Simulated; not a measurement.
Run report: SiH₃BrCl (charge −1), geometry relaxation

System: SiH₃BrCl, charge −1.
Method: RKS PBE-D4/def2-SVPD.

Figures and captions count atoms from 1; the log counts them from 0 in places.

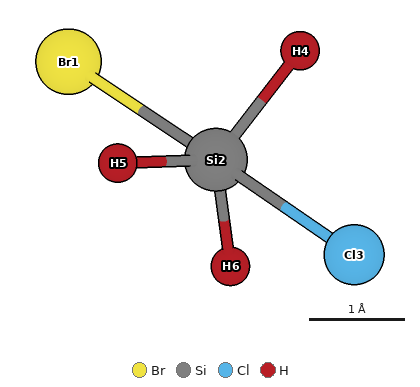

**Figure 1.** The starting structure (ball-and-stick view, seen at a tilt; atoms are numbered from 1 in the order of the input). Bond lengths as drawn: Br–Si 2.41 Å, Cl–Si 2.29 Å and H–Si 1.45 to 1.46 Å.

**Input file**
```yaml
crystal:
  periodic: [false, false, false]
  atoms:
    - {symbol: Br, position_ang: [-0.516200, -0.531000, -2.275200]}
    - {symbol: Si, position_ang: [0.000800, 0.008700, 0.015700]}
    - {symbol: Cl, position_ang: [0.509200, 0.501200, 2.190500]}
    - {symbol: H, position_ang: [-1.020200, 1.042500, 0.022500]}
    - {symbol: H, position_ang: [-0.341100, -1.350500, 0.414900]}
    - {symbol: H, position_ang: [1.367400, 0.329100, -0.368400]}
basis:
  gaussian: {orbitals: def2-SVPD}
total_charge: -1
hamiltonian: {xc: pbe, dispersion: d4}
relax: {f_tol: 0.03, max_steps: 250}
```

Machine: 4 threads of Arm Neoverse V1, 23 GiB of memory available, shared host.

Command:
```bash
dft run in.yaml --threads 4 --pin off --events-out ev --progress --plain --max-ram 9574MiB
```

**Output**
```
Functional definition: PBE
  name "PBE"
  cite "Perdew, Burke & Ernzerhof, Phys. Rev. Lett. 77, 3865 (1996) doi:10.1103/PhysRevLett.77.3865"
  parent pbe
  parameter kappa = 0.804
  parameter beta = 0.06672455060314922
  exchange = pbe_x(kappa = kappa, mu = beta*pi^2/3)
  correlation = pbe_c(beta = beta)
1135 factors; their error is unknown
mean field evaluation 1: about -90464.2906 eV, gradient 1.8e1 eV
mean field evaluation 2: about -90464.4979 eV, gradient 1.6e1 eV
mean field evaluation 4: about -90464.9538 eV, gradient 3.3e-1 eV
mean field evaluation 8: about -90464.9184 eV, gradient 5.4e-2 eV
mean field -90464.91844447 eV, -3324.5244335103 hartree, gradient 2.0e-5 eV, S^2 0.000000; 0 other end points of the search recorded, 0 dependent functions left out
the calculation of the forces begins
reference -90464.91849186 eV, -3324.5244352516 hartree; 35, 35 occupied and 81, 81 virtual orbitals, 1135 factors
relax step   1: F+E_penalty+E_count = -90465.07133516 eV  Δ(F+E_penalty+E_count) = +0.000e0 eV  max|allowed force component| = 1.071e0 eV/Å  Δτ_max = 0.0000 Å  (24 SCF iters, accepted)
these checks for a lower state are left out or cut short: starts, cluster_reference, orbital_swaps, neighbouring_geometries, increment
1135 factors; their error is unknown
mean field evaluation 16: about -90465.0627 eV, gradient 9.7e0 eV
mean field -90465.07069684 eV, -3324.5300286814 hartree, gradient 2.2e-5 eV, S^2 0.000000; 0 other end points of the search recorded, 0 dependent functions left out
the calculation of the forces begins
reference -90465.07074472 eV, -3324.5300304410 hartree; 35, 35 occupied and 81, 81 virtual orbitals, 1135 factors
relax step   2: F+E_penalty+E_count = -90465.21992527 eV  Δ(F+E_penalty+E_count) = -1.486e-1 eV  max|allowed force component| = 2.158e-1 eV/Å  Δτ_max = 0.1066 Å  (27 SCF iters, accepted)
these checks for a lower state are left out or cut short: starts, cluster_reference, orbital_swaps, neighbouring_geometries, increment
1135 factors; their error is unknown
mean field -90465.08435544 eV, -3324.5305306259 hartree, gradient 2.2e-5 eV, S^2 0.000000; 0 other end points of the search recorded, 0 dependent functions left out
the calculation of the forces begins
reference -90465.08440340 eV, -3324.5305323884 hartree; 35, 35 occupied and 81, 81 virtual orbitals, 1135 factors
relax step   3: F+E_penalty+E_count = -90465.23214919 eV  Δ(F+E_penalty+E_count) = -1.222e-2 eV  max|allowed force component| = 4.271e-2 eV/Å  Δτ_max = 0.0419 Å  (26 SCF iters, accepted)
these checks for a lower state are left out or cut short: starts, cluster_reference, orbital_swaps, neighbouring_geometries, increment
1135 factors; their error is unknown
mean field evaluation 32: about -90465.0849 eV, gradient 5.2e-2 eV
mean field -90465.08494563 eV, -3324.5305523148 hartree, gradient 5.2e-6 eV, S^2 0.000000; 0 other end points of the search recorded, 0 dependent functions left out
the calculation of the forces begins
reference -90465.08499355 eV, -3324.5305540761 hartree; 35, 35 occupied and 81, 81 virtual orbitals, 1135 factors
relax step   4: F+E_penalty+E_count = -90465.23268145 eV  Δ(F+E_penalty+E_count) = -5.323e-4 eV  max|allowed force component| = 1.512e-2 eV/Å  Δτ_max = 0.0118 Å  (27 SCF iters, accepted)
```

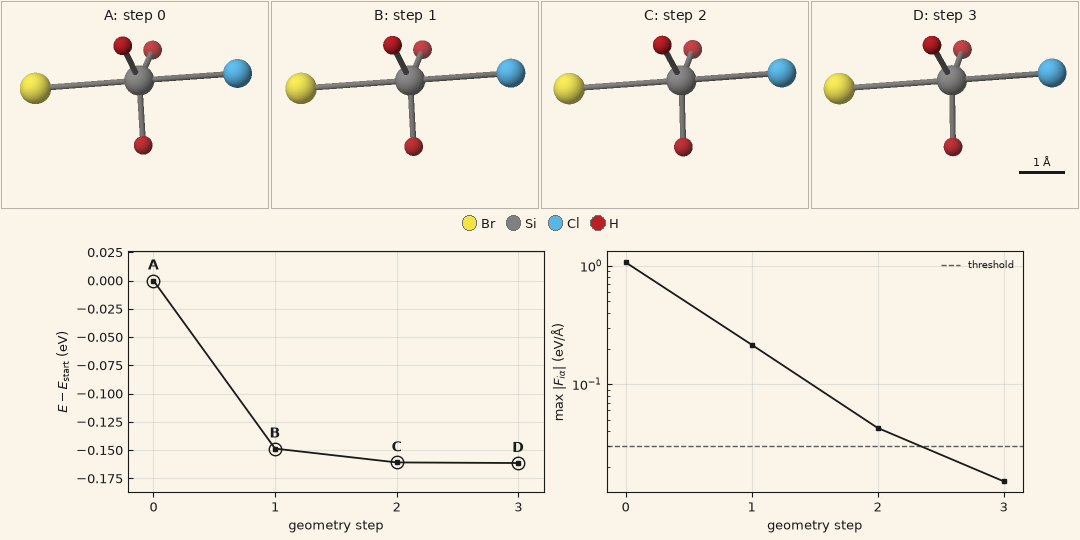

**Figure 2.** Frames of the relaxation (ball-and-stick view, seen at a tilt) above the curves, on which the letters mark them (the first geometry is step 0 here and step 1 in the log).

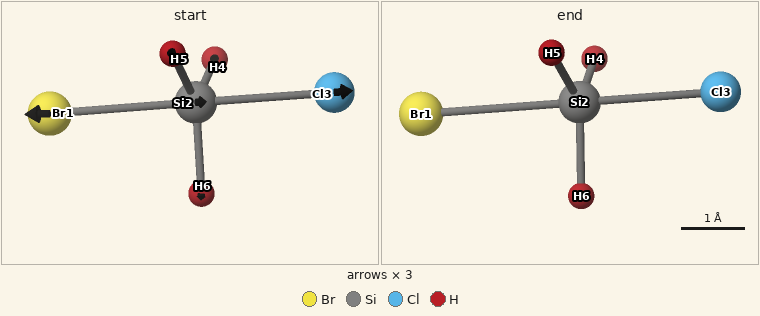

**Figure 3.** Before (left) and after (right) the relaxation, at one scale (ball-and-stick view, seen at a tilt). The black arrows give the displacements, magnified 3 times. The largest move after the best rigid fit is that of Br1, 0.14 Å. Largest moves by element: Br 0.14 Å, Cl 0.10 Å, Si 0.06 Å, H 0.04 Å. Among the contacts that change: Br1–Si2 2.410 → 2.617 Å, Si2–Cl3 2.287 → 2.328 Å, Si2–H4 1.453 → 1.492 Å, Si2–H5 1.457 → 1.492 Å. Among the angles that change: Br1–Si2–H4 90.7° → 87.5°, Cl3–Si2–H4 89.9° → 92.5°, Br1–Si2–H5 90.1° → 87.5°. After 3 geometry steps the energy has fallen by 0.161 eV. Largest force component: 1.1 eV/Å at the start, 0.015 eV/Å at the end. (Atoms are counted from 1 in the order of the input.)

```
1135 factors; their error is unknown
mean field -90465.08494563 eV, -3324.5305523148 hartree, gradient 5.1e-6 eV, S^2 0.000000; 1 other end points of the search recorded, 0 dependent functions left out
the calculation of the forces begins
reference -90465.08499355 eV, -3324.5305540761 hartree; 35, 35 occupied and 81, 81 virtual orbitals, 1135 factors
Total energy: -90465.23272938 eV, -3324.5359832676 hartree
Atom 0 at    -0.555050    -0.556744    -2.411667 Å, force    -0.001853    -0.001899    -0.006892 eV/Å
Atom 1 at     0.017439     0.017437     0.076298 Å, force    -0.001027     0.000090    -0.015116 eV/Å
Atom 2 at     0.527092     0.528931     2.289605 Å, force     0.001096     0.000684     0.005794 eV/Å
Atom 3 at    -1.043559     1.064640     0.011295 Å, force    -0.005423     0.006962     0.004996 eV/Å
Atom 4 at    -0.347460    -1.388549     0.417414 Å, force    -0.001365    -0.008354     0.008084 eV/Å
Atom 5 at     1.401438     0.334285    -0.382945 Å, force     0.008572     0.002517     0.003134 eV/Å
Dipole moment:    -0.071847    -0.072149    -0.311710 e Å
```

**Trajectory as extended XYZ (Å, eV, eV/Å), 4 frames, from step=1 to step=4**
```
6
Properties=species:S:1:pos:R:3:forces:R:3 step=1 energy=-90465.07134
Br   -0.5162   -0.5310   -2.2752   -0.2583  -0.2345  -1.0712
Si    0.0008    0.0087    0.0157    0.1405  -0.0181   0.4270
Cl    0.5092    0.5012    2.1905    0.1616   0.1783   0.7210
H    -1.0202    1.0425    0.0225   -0.5870   0.5904  -0.0336
H    -0.3411   -1.3505    0.4149   -0.1867  -0.7001   0.1821
H     1.3674    0.3291   -0.3684    0.7299   0.1840  -0.2254
6
Properties=species:S:1:pos:R:3:forces:R:3 step=2 energy=-90465.21992
Br   -0.5499   -0.5444   -2.3754   -0.0401  -0.0576  -0.2158
Si    0.0097    0.0073    0.0373    0.0371   0.0381   0.2042
Cl    0.5227    0.5242    2.2627    0.0258   0.0309   0.1366
H    -1.0369    1.0578    0.0157   -0.1368   0.1302  -0.0244
H    -0.3445   -1.3806    0.4271   -0.0424  -0.1644  -0.0004
H     1.3989    0.3357   -0.3673    0.1564   0.0228  -0.1002
6
Properties=species:S:1:pos:R:3:forces:R:3 step=3 energy=-90465.23215
Br   -0.5559   -0.5576   -2.4147    0.0040   0.0037   0.0161
Si    0.0150    0.0151    0.0650    0.0092   0.0093   0.0427
Cl    0.5261    0.5274    2.2855    0.0033   0.0041   0.0142
H    -1.0444    1.0682    0.0171    0.0170  -0.0275  -0.0235
H    -0.3467   -1.3896    0.4246    0.0016   0.0227  -0.0334
H     1.4058    0.3365   -0.3776   -0.0350  -0.0123  -0.0161
6
Properties=species:S:1:pos:R:3:forces:R:3 step=4 energy=-90465.23268
Br   -0.5551   -0.5567   -2.4117   -0.0019  -0.0019  -0.0069
Si    0.0174    0.0174    0.0763   -0.0010   0.0001  -0.0151
Cl    0.5271    0.5289    2.2896    0.0011   0.0007   0.0058
H    -1.0436    1.0646    0.0113   -0.0054   0.0070   0.0050
H    -0.3475   -1.3885    0.4174   -0.0014  -0.0084   0.0081
H     1.4014    0.3343   -0.3829    0.0086   0.0025   0.0031
```

**Results in brief**

- outcome: converged
- total energy: −90465.2327 eV
- mean-field energy: −90465.0850 eV
- dispersion energy: −0.1477 eV
- SCF solution under orbital rotations: stable
- largest force (length of the vector) at the end: 0.015 eV/Å
- wall time: 5.5 s (CPU time 20 s)
- peak memory: 0.18 GiB
